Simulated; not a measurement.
# Quasi-harmonic free energies of Ag

Silver (Ag) in the cubic space group Fm3̄m. Phonons at six volumes (PBEsol) give the vibrational free energy that is added to the static energy. Triangles mark the minima; the curves are shifted so that they don't overlap.

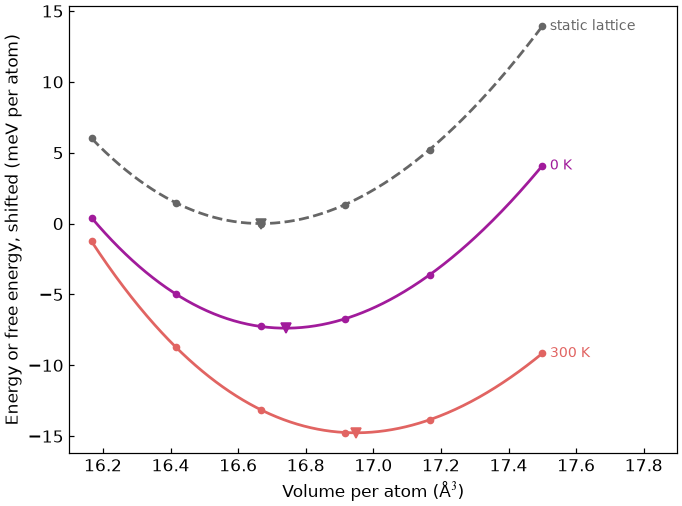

Zero-point vibrations alone move the best volume from 16.67 to 16.74 Å³ per atom, by 0.44 %. At 300 K the minimum lies at 16.95 Å³, 1.2 % above that at 0 K. Where phonons soften on expansion, a larger volume gains entropy, and with temperature that outweighs the elastic cost.

Unless a measurement is named, the values are calculated.

Run time: 95 s on 8 threads of Arm Neoverse V1, shared host (DFPT phonons, PBEsol, Ag, 1 atom, k-mesh 20×20×20, cutoff 420 eV, q-mesh 4×4×4).
